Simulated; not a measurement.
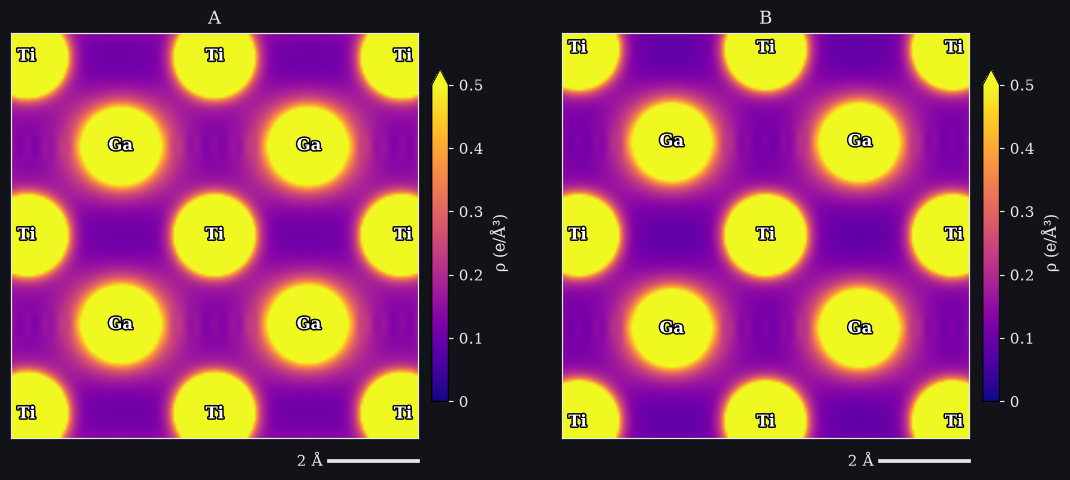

TiGa. The valence charge density (pseudo) of two cells that differ in size and shape, on the (11̄0) plane of each, at one length scale and on one colour scale; one has 17.1 and the other 18.7 Å³ an atom.

Method: DFT PBEsol, scalar-relativistic, plane waves, PAW.

In a PAW calculation such maps are meaningful between the atoms, not at the nuclei.

The larger cell:

```
CELL_PARAMETERS angstrom
2.97130 0.00000 0.00000
0.00000 2.97130 0.00000
0.00000 0.00000 4.22970
ATOMIC_POSITIONS crystal
Ti 0.50000 0.50000 0.50000
Ga 0.00000 0.00000 0.00000
```

The smaller cell: a = 2.842 Å, b = 2.842 Å, c = 4.230 Å, α = 90.00°, β = 90.00°, γ = 90.00°.

Q: Which panel shows the smaller cell, and what does the compression change?

A: Panel A is the smaller cell, by 9 % in volume. From the larger cell to the smaller, Ti–Ga goes from 2.98 to 2.92 Å, and the density at its midpoint from 0.17 to 0.19 e/Å³; the pressure goes from −17 to −12 GPa.

Cost: of two timed runs behind this (PBEsol single point; inputs of 2 atoms), the shorter needed 16 s of wall time and the longer 17 s, on one thread of Arm Neoverse V1. The hosts were shared with other jobs. The program was a development build.
